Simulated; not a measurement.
Geometry relaxation, with input and output: CsFe₂As₂ (part 1 of 3)

The run: geometry relaxation of CsFe₂As₂ (5 atoms in the cell). Method and program: DFT PBE, scalar-relativistic, plane waves, PAW, spin-polarised.

The structure derives from a Materials Project entry. Figures and captions count atoms from 1; the log counts them from 0 in places.

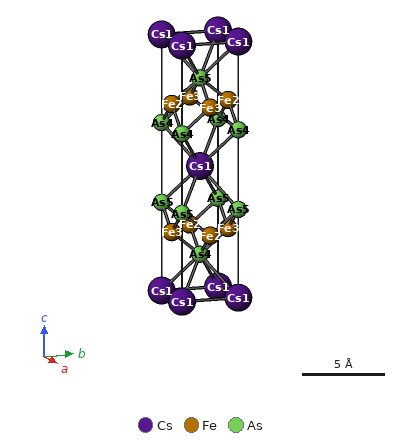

**Figure 1.** The structure as given in the input (ball-and-stick view of the cell 2 times as large as that of the calculation, set on its symmetry axes, seen slightly off an axis; atoms are numbered from 1 in the order of the input).

### Input file
```yaml
crystal:
  lattice:
    - [-1.8358357573, 1.8358357573, 8.0064421533]
    - [1.8358357573, -1.8358357573, 8.0064421533]
    - [1.8358357573, 1.8358357573, -8.0064421533]
  atoms:
    - { symbol: Cs, position: [0.0, 0.0, 0.0] }
    - { symbol: Fe, position: [0.75, 0.25, 0.5], spin: 1.38 }
    - { symbol: Fe, position: [0.25, 0.75, 0.5], spin: 1.38 }
    - { symbol: As, position: [0.65563212, 0.65563212, 0.0] }
    - { symbol: As, position: [0.34436788, 0.34436788, 0.0] }
basis:
  ecutwfc: 420
kpoints:
  mp_grid: { grid: [14, 14, 14] }
hamiltonian:
  xc: pbe
scf:
  occupations: { method: gaussian, width: 0.1 }
output:
  forces: true
  stress: true
  eigenvalues: true
  populations: true
  write_density: true
  write_potential: true
  elf: true
  volumetric_format: npy
magnetization:
  spin_polarized: true
relax:
  adjacent_minimum: "off"
  f_tol: 0.005
  max_steps: 80
  cell: { stress_tol: 0.05 }
```

Run on 2 threads of Arm Neoverse V2, 24 GiB of memory available, shared host.

Launch command:
```bash
dft run input.yaml --threads 2 --pin off --max-ram 5120MiB --backend cpu --events-out ev --progress --plain --runs-dir out
```

### Log
```
basis.fft_grid_basis auto: the FFT boxes are laid along the combinations [[1, -1, 0], [0, 1, 0], [1, 0, 1]] of the cell's own vectors, 5.193, 8.417 and 3.672 Å long. The dense box has 36×60×25 points. Along the cell's own vectors, as sized, it would have 60×60×60, 4.00 times as many. Of the 16 symmetry operations that the crystal satisfies within crystal.symmetry.tolerance (time reversal apart; of a slab, those that keep its plane) the dense box along the cell's own vectors carries 16, and the one as laid loses 14 of those. basis.fft_grid_basis: typed keeps the cell's own vectors: state it where this run's energies or levels are differenced outside the engine with another run's, or held beside a run that keeps those vectors. Those combinations have planes normal to reciprocal vector 3, as the cell's own vectors have. Each planar average written beside output.write_density, output.write_potential has a row for each plane of the box: 25. The volumetric files lie along those combinations, not along the cell's own vectors: a cube or XSF file states them, and fields.json those of NumPy files.
Engine: dft, aarch64-unknown-linux-gnu
Pseudopotentials: kind: paw
Pseudopotential: Cs, paw, valence charge 9, recommended cutoff 420 eV (normal), Cs.paw
Pseudopotential: Fe, paw, valence charge 16, recommended cutoff 420 eV (normal), Fe.paw
Pseudopotential: As, paw, valence charge 15, recommended cutoff 420 eV (normal), As.paw
Functional definition: PBE
  parameter kappa = 0.804
  parameter beta = 0.06672455060314922
  exchange = pbe_x(kappa = kappa, mu = beta*pi^2/3)
  correlation = pbe_c(beta = beta)
Crystal: 5 atoms, lattice volume = 107.936 Å³
Basis set: ecut = 420 eV, 2127 PW (Γ), FFT grids on a1−a2, a2, a1+a3, exchange–correlation on 72×120×50 points (8 copies of the dense FFT grid, shifted against one another)
Bands: 45, of which v1, the nominal top of the filled ones, is band 36 counted from 1 (35 counted from 0)
Symmetry: 16 space group operations
Space group: I4/mmm (ITA 139), of the structure as read, at distance tolerance 4.8e-5 Å
Magnetic group: BNS 139.531 (UNI 1191), of the structure as read, at distance tolerance 4.8e-5 Å
k-points: 244 of 2744
Non-local potential: Cs, projectors of the file, l = 0: 3, l = 1: 2, l = 2: 2, l = 3: 2
Non-local potential: Fe, projectors of the file, l = 0: 3, l = 1: 2, l = 2: 3, l = 3: 1
Non-local potential: As, projectors of the file, l = 0: 2, l = 1: 2, l = 2: 3, l = 3: 1
PAW form: soft (Blöchl's): semilocal exchange-correlation on the pseudo side does not see the compensation charge
PAW one-centre angular grid: Cs, 194 points (default); XC on 64 Gauss nodes
PAW one-centre angular grid: Fe, 590 points (default); XC on 64 Gauss nodes
PAW one-centre angular grid: As, 590 points (default); XC on 64 Gauss nodes
Initial density: superposition of atomic densities (chi_scale 0.1, normalization cell, long waves kept (reshape's long-wave potential 0.15 eV rms))
Starting moments: Σ|m| = 2.76 μB on 2 of 5 sites
Initial wavefunctions: pseudopotential atomic-orbital guess
Functional: x = pbe(κ = 0.804, μ = 0.2195149727645171), c = pbe(β = 0.06672455060314922)
SCF iter   1: F=—  HF=-24344.399471 eV  |F-HF|=—  |Δ(HF+E_count)|=         —  Δρ=3.15e-2 (↑1.98e-2 ↓3.15e-2)  dr2=3.85e0  dr2_m=2.03e-1  M=2.654 μB ∫|m|=3.057 μB  β_m=0.30  ethr=3.10e-3  ⟨swp⟩=7.2  Hψ=84964  notcnv=0  defer=11
Mixer restart at iter 1: flushing history
preconditioner: auto → Kerker (q_TF=auto, 2.544 Å⁻¹)  [metal: Δε(μ)=0.001 eV  Ē_g=7.515 eV  σ=0.100 eV  W_gap=0.00  n_scr=34 (ndim 8)  ℏωp=20.5 eV  f_vac=0.002  D(μ)=5.24/eV (n_scr^D=50)]
spin=Collinear: Kerker preconditioning applied to the charge; magnetization (m = ρ↑ − ρ↓) channel mixes plain (no charge-response kernel on spin).
SCF iter   2: F=—  HF=-24344.210141 eV  |F-HF|=—  |Δ(HF+E_count)|=   1.89e-1  Δρ=1.91e-2 (↑1.64e-2 ↓1.91e-2)  dr2=1.94e0  dr2_m=1.05e-1  M=2.540 μB ∫|m|=3.072 μB  β_m=0.53  ethr=3.10e-3  ⟨swp⟩=2.0  Hψ=28661  notcnv=0  defer=1491
SCF iter   3: F=—  HF=-24345.337138 eV  |F-HF|=—  |Δ(HF+E_count)|=    1.13e0  Δρ=9.27e-3 (↑8.74e-3 ↓9.27e-3)  dr2=4.77e-1  dr2_m=1.00e-2  M=2.355 μB ∫|m|=3.067 μB  β_m=0.56  ethr=2.73e-3  ⟨swp⟩=3.0  Hψ=32460  notcnv=0  defer=1517
SCF iter   4: F=—  HF=-24345.365309 eV  |F-HF|=—  |Δ(HF+E_count)|=   2.82e-2  Δρ=7.15e-3 (↑3.90e-3 ↓7.15e-3)  dr2=2.50e-1  dr2_m=6.47e-3  M=2.214 μB ∫|m|=3.048 μB  β_m=0.71  ethr=6.72e-4  ⟨swp⟩=2.4  Hψ=34779  notcnv=0  defer=1538
SCF iter   5: F=—  HF=-24345.311400 eV  |F-HF|=—  |Δ(HF+E_count)|=         —  Δρ=5.91e-3 (↑5.91e-3 ↓1.73e-3)  dr2=3.16e-2  dr2_m=9.67e-3  M=2.114 μB ∫|m|=2.902 μB  β_m=0.71  ethr=3.52e-4  ⟨swp⟩=2.2  Hψ=31920  notcnv=0  defer=1538
Mixer restart at iter 5: flushing history
SCF iter   6: F=—  HF=-24345.326730 eV  |F-HF|=—  |Δ(HF+E_count)|=   1.53e-2  Δρ=1.86e-3 (↑8.79e-4 ↓1.86e-3)  dr2=7.86e-3  dr2_m=5.39e-4  M=2.125 μB ∫|m|=2.901 μB  β_m=0.67  ethr=4.45e-5  ⟨swp⟩=2.0  Hψ=45300  notcnv=0  defer=1559
SCF iter   7: F=—  HF=-24345.322651 eV  |F-HF|=—  |Δ(HF+E_count)|=   4.08e-3  Δρ=1.92e-3 (↑1.92e-3 ↓1.33e-3)  dr2=1.36e-2  dr2_m=1.02e-4  M=2.137 μB ∫|m|=2.901 μB  β_m=0.66  ethr=1.11e-5  ⟨swp⟩=2.0  Hψ=41013  notcnv=0  defer=1508
SCF iter   8: F=—  HF=-24345.324388 eV  |F-HF|=—  |Δ(HF+E_count)|=   1.74e-3  Δρ=4.77e-4 (↑4.37e-4 ↓4.77e-4)  dr2=3.40e-3  dr2_m=7.53e-6  M=2.141 μB ∫|m|=2.903 μB  β_m=0.72  ethr=1.11e-5  ⟨swp⟩=2.0  Hψ=29105  notcnv=0  defer=1542
SCF iter   9: F=—  HF=-24345.324258 eV  |F-HF|=—  |Δ(HF+E_count)|=   1.30e-4  Δρ=3.19e-4 (↑2.87e-4 ↓3.19e-4)  dr2=1.81e-3  dr2_m=1.75e-6  M=2.143 μB ∫|m|=2.903 μB  β_m=0.77  ethr=4.79e-6  ⟨swp⟩=2.1  Hψ=27928  notcnv=0  defer=1551
SCF iter  10: F=—  HF=-24345.324041 eV  |F-HF|=—  |Δ(HF+E_count)|=   2.17e-4  Δρ=4.28e-4 (↑1.89e-4 ↓4.28e-4)  dr2=5.00e-4  dr2_m=2.02e-5  M=2.138 μB ∫|m|=2.900 μB  β_m=0.89  ethr=2.55e-6  ⟨swp⟩=2.1  Hψ=26714  notcnv=0  defer=1558
SCF iter  11: F=—  HF=-24345.324063 eV  |F-HF|=—  |Δ(HF+E_count)|=   2.17e-5  Δρ=1.05e-4 (↑5.02e-5 ↓1.05e-4)  dr2=3.55e-5  dr2_m=4.02e-6  M=2.134 μB ∫|m|=2.895 μB  β_m=0.94  ethr=7.04e-7  ⟨swp⟩=2.0  Hψ=27707  notcnv=0  defer=1555
SCF iter  12: F=—  HF=-24345.324057 eV  |F-HF|=—  |Δ(HF+E_count)|=   6.06e-6  Δρ=3.74e-5 (↑1.52e-5 ↓3.74e-5)  dr2=6.59e-6  dr2_m=1.43e-7  M=2.133 μB ∫|m|=2.894 μB  β_m=0.97  ethr=5.00e-8  ⟨swp⟩=2.0  Hψ=29166  notcnv=0  defer=1555
SCF iter  13: F=—  HF=-24345.324056 eV  |F-HF|=—  |Δ(HF+E_count)|=   1.25e-7  Δρ=1.70e-5 (↑1.70e-5 ↓1.61e-5)  dr2=1.83e-6  dr2_m=8.70e-10  M=2.133 μB ∫|m|=2.894 μB  β_m=0.98  ethr=9.29e-9  ⟨swp⟩=1.3  Hψ=22208  notcnv=0  defer=1555
SCF iter  14: F=—  HF=-24345.324056 eV  |F-HF|=—  |Δ(HF+E_count)|=   1.92e-7  Δρ=6.73e-6 (↑5.98e-6 ↓6.73e-6)  dr2=2.58e-8  dr2_m=3.60e-8  M=2.133 μB ∫|m|=2.894 μB  β_m=0.99  ethr=2.57e-9  ⟨swp⟩=2.0  Hψ=27196  notcnv=0  defer=1555
SCF iter  15: F=—  HF=-24345.324056 eV  |F-HF|=—  |Δ(HF+E_count)|=   3.75e-8  Δρ=2.33e-6 (↑2.33e-6 ↓2.05e-6)  dr2=1.38e-8  dr2_m=4.81e-11  M=2.133 μB ∫|m|=2.894 μB  β_m=1.00  ethr=3.63e-11  ⟨swp⟩=2.0  Hψ=30240  notcnv=0  defer=1555
SCF iter  16: F=-24345.324056 eV  HF=-24345.324056 eV  |F-HF|=8.43e-8  |Δ(HF+E_count)|=   5.64e-9  Δρ=5.09e-6 (↑2.47e-6 ↓5.09e-6)  dr2=8.62e-8  dr2_m=2.08e-9  M=2.133 μB ∫|m|=2.894 μB  ethr=1.94e-11  ⟨swp⟩=11.6  Hψ=151940  notcnv=0
SCF 1 converged in 16 iterations: F = -24345.324056 eV  dr2 = 8.62e-8
  greatest PAW one-centre occupation: 1.001 electrons in one spin orbital (limit 2), on the Fe atom at site 2 (counted from 0), in its partial waves of l = 1
relax step   1: F+E_penalty+E_count = -24345.32405626 eV  Δ(F+E_penalty+E_count) = +0.000e0 eV  max|allowed force component| = 4.891e-1 eV/Å  Δτ_max = 0.0000 Å  P = -0.072 GPa  Ω = 107.936 Å³  (16 SCF iters, dr2 threshold 1.00e-7 eV, accepted)
Crystal: 5 atoms, lattice volume = 109.649 Å³
Basis set: ecut = 420 eV, 2159 PW (Γ), FFT grids on a1−a2, a2, a1+a3, exchange–correlation on 72×120×50 points (8 copies of the dense FFT grid, shifted against one another)
Initial density: handed on by an earlier stage of this run
Starting moments: Σ|m| = 2.76 μB on 2 of 5 sites; this step starts from the density that it was given
Initial wavefunctions: those handed on with the density
iter 1 solved again at ethr=7.71e-6 eV; its pass at ethr=3.10e-3 eV (dr2=5.48e-3 eV) is discarded
SCF iter   1: F=—  HF=-24345.364684 eV  |F-HF|=—  |Δ(HF+E_count)|=         —  Δρ=3.90e-3 (↑3.39e-3 ↓3.90e-3)  dr2=5.78e-3  dr2_m=1.17e-2  M=2.007 μB ∫|m|=2.783 μB  β_m=0.65  ethr=7.71e-6  ⟨swp⟩=2.1  Hψ=104318  notcnv=0
preconditioner: auto → Kerker (q_TF=auto, 1.956 Å⁻¹)  [metal: Δε(μ)=0.006 eV  Ē_g=7.687 eV  σ=0.100 eV  W_gap=0.03  n_scr=12 (ndim 8)  ℏωp=20.4 eV  f_vac=0.013  D(μ)=3.90/eV (n_scr^D=34)]
spin=Collinear: Kerker preconditioning applied to the charge; magnetization (m = ρ↑ − ρ↓) channel mixes plain (no charge-response kernel on spin).
SCF iter   2: F=—  HF=-24345.366060 eV  |F-HF|=—  |Δ(HF+E_count)|=   1.38e-3  Δρ=2.37e-3 (↑2.37e-3 ↓2.28e-3)  dr2=1.36e-3  dr2_m=5.08e-3  M=1.979 μB ∫|m|=2.743 μB  β_m=0.65  ethr=7.71e-6  ⟨swp⟩=2.3  Hψ=31702  notcnv=0
SCF iter   3: F=—  HF=-24345.366361 eV  |F-HF|=—  |Δ(HF+E_count)|=   3.01e-4  Δρ=8.49e-4 (↑3.94e-4 ↓8.49e-4)  dr2=2.09e-3  dr2_m=7.30e-5  M=1.942 μB ∫|m|=2.693 μB  β_m=0.63  ethr=1.92e-6  ⟨swp⟩=2.0  Hψ=37581  notcnv=0
SCF iter   4: F=—  HF=-24345.366601 eV  |F-HF|=—  |Δ(HF+E_count)|=   2.40e-4  Δρ=5.21e-4 (↑5.21e-4 ↓3.53e-4)  dr2=6.61e-4  dr2_m=1.21e-4  M=1.933 μB ∫|m|=2.682 μB  β_m=0.78  ethr=1.92e-6  ⟨swp⟩=2.0  Hψ=38420  notcnv=0
SCF iter   5: F=—  HF=-24345.366566 eV  |F-HF|=—  |Δ(HF+E_count)|=   3.43e-5  Δρ=1.47e-4 (↑8.72e-5 ↓1.47e-4)  dr2=1.96e-4  dr2_m=4.93e-6  M=1.929 μB ∫|m|=2.678 μB  β_m=0.66  ethr=9.31e-7  ⟨swp⟩=2.0  Hψ=35281  notcnv=0
SCF iter   6: F=—  HF=-24345.366509 eV  |F-HF|=—  |Δ(HF+E_count)|=   5.79e-5  Δρ=3.51e-5 (↑3.33e-5 ↓3.51e-5)  dr2=4.16e-5  dr2_m=5.82e-8  M=1.926 μB ∫|m|=2.674 μB  β_m=0.73  ethr=2.76e-7  ⟨swp⟩=2.0  Hψ=35320  notcnv=0
SCF iter   7: F=—  HF=-24345.366500 eV  |F-HF|=—  |Δ(HF+E_count)|=   8.13e-6  Δρ=4.89e-5 (↑1.82e-5 ↓4.89e-5)  dr2=8.12e-6  dr2_m=4.68e-7  M=1.926 μB ∫|m|=2.675 μB  β_m=0.87  ethr=5.86e-8  ⟨swp⟩=1.7  Hψ=23519  notcnv=0
SCF iter   8: F=—  HF=-24345.366506 eV  |F-HF|=—  |Δ(HF+E_count)|=   5.95e-6  Δρ=1.22e-5 (↑6.78e-6 ↓1.22e-5)  dr2=5.51e-7  dr2_m=3.94e-8  M=1.929 μB ∫|m|=2.677 μB  β_m=0.93  ethr=1.14e-8  ⟨swp⟩=2.0  Hψ=29482  notcnv=0
SCF iter   9: F=—  HF=-24345.366507 eV  |F-HF|=—  |Δ(HF+E_count)|=   2.07e-7  Δρ=3.94e-6 (↑3.94e-6 ↓3.86e-6)  dr2=6.31e-8  dr2_m=5.49e-10  M=1.929 μB ∫|m|=2.678 μB  β_m=0.97  ethr=7.75e-10  ⟨swp⟩=2.3  Hψ=39058  notcnv=0
SCF iter  10: F=-24345.366507 eV  HF=-24345.366507 eV  |F-HF|=3.72e-8  |Δ(HF+E_count)|=   1.60e-8  Δρ=3.63e-6 (↑1.35e-6 ↓3.63e-6)  dr2=4.12e-8  dr2_m=1.77e-9  M=1.929 μB ∫|m|=2.678 μB  ethr=8.88e-11  ⟨swp⟩=5.4  Hψ=123438  notcnv=0
SCF 2 converged in 10 iterations: F = -24345.366507 eV  dr2 = 4.12e-8
relax step   2: F+E_penalty+E_count = -24345.36650654 eV  Δ(F+E_penalty+E_count) = -4.245e-2 eV  max|allowed force component| = 3.119e-1 eV/Å  Δτ_max = 0.0336 Å  P = -0.462 GPa  Ω = 109.649 Å³  energy of the carried Pulay correction = -2.880e-4 eV  (10 SCF iters, dr2 threshold 5.00e-7 eV, accepted)
Crystal: 5 atoms, lattice volume = 110.083 Å³
Basis set: ecut = 420 eV, 2151 PW (Γ), FFT grids on a1−a2, a2, a1+a3, exchange–correlation on 72×120×50 points (8 copies of the dense FFT grid, shifted against one another)
iter 1 solved again at ethr=1.19e-5 eV; its pass at ethr=3.10e-3 eV (dr2=8.46e-3 eV) is discarded
```

Timing: the PBE cell relaxation behind this (5 atoms in its input) took 10 min on 2 threads of Arm Neoverse V2. The machine was shared, so the time is rough. The program was a development build.
